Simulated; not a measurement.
# Formation energy of K_B in BP

K on a B site (K_B) in BP (F4̄3m), in a supercell of 54 atoms. The total energies were computed with r²SCAN. Formation energies are given with chemical potentials of the pure elements. For B that is the B-rich limit. Other conditions shift all charge states alike, by an amount that depends on the compounds of K too. The solid line is the lowest formation energy, dotted lines continue each charge state, and the slope is the charge.

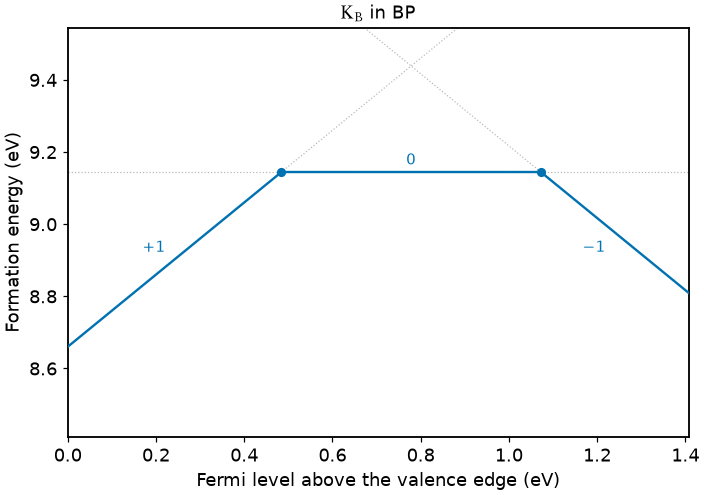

As the Fermi level rises through the gap, the lowest state goes +1 → 0 → −1. The transition levels are ε(+1/0) = 0.48 eV and ε(0/−1) = 1.07 eV above the valence edge.

Charge states from +1 to −2 were run. In charge state −2 carriers would sit in a band of the host, so it is left out. Charged states carry corrections for the periodic images and the potential's zero, of up to 0.36 eV. The gap is 1.41 eV in r²SCAN, as a rule still less than the measured one. K is taken from the pure element. If one of its compounds is more stable under these conditions, the defect costs more, by the same amount in every charge state.

Measured cost of this study's runs, whether or not they are used above, all on 4 threads of Arm Neoverse V1, shared host:

| run | level | formula | atoms | charge | k-mesh | cutoff | runs | wall time |
| --- | --- | --- | --- | --- | --- | --- | --- | --- |
| relaxation of atoms | r2SCAN | KB26P27 | 54 | -2 to 0 | 2×2×2 | 500 eV | 2 | 4.4 to 5.5 min each |
| relaxation of atoms | r2SCAN, spin-polarised | KB26P27 | 54 | -2 to +1 | 2×2×2 | 500 eV | 5 | 12 to 16 min each |
| relaxation of atoms | r2SCAN | BP | 2 | 0 | 6×6×6 | 500 eV | 1 | 1.2 s |
| SCF, from a saved state | r2SCAN | KB26P27 | 54 | -2 to 0 | 2×2×2 | 500 eV | 6 | 23 to 61 s each |
| SCF and fields at the nuclei, from a saved state | r2SCAN, spin-polarised | KB26P27 | 54 | -2 to +1 | 2×2×2 | 500 eV | 5 | 53 to 61 s each |
| SCF and bands | r2SCAN | BP | 2 | 0 | 6×6×6 | 500 eV | 1 | 2 s |
| place-levels (post-processing) | r2SCAN | KB26P27 | 54 | 0 | – | – | 1 | 0.72 s |

Each time is that of one step. Some steps read the files of earlier runs, which need not all be listed here.
